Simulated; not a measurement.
# Relaxation around Bi on the Sc site in ScF₃

Bi on the Sc site in ScF₃, a crystal with space group R3̄c: neutral, in a supercell of 64 atoms. The atoms were relaxed with PBEsol.

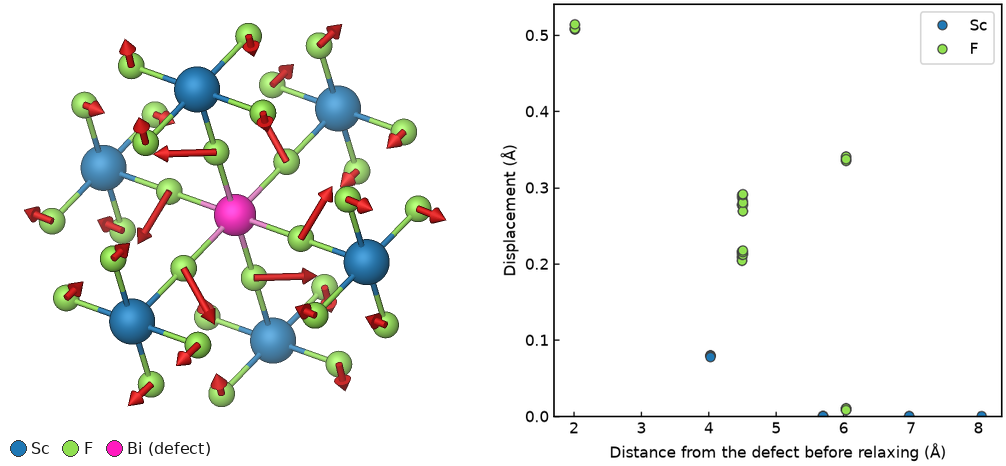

Left: the surroundings of the defect before relaxing, with arrows 3 times as long as the displacements. Right: how far each other atom moves.

The nearest neighbours of the Bi atom are six F. Their distance from it grows from 2.01 to 2.23 Å on average. Most of their motion is sideways. The largest displacement of another atom is 0.51 Å; beyond 5.7 Å, half the shortest distance between a defect and its periodic image, no atom moves by more than 0.35 Å.

Run time: 3 min on 4 threads of Arm Neoverse V1, shared host (relaxation of atoms, PBEsol, Sc15BiF48, 64 atoms, k-mesh 1×1×1, cutoff 420 eV).
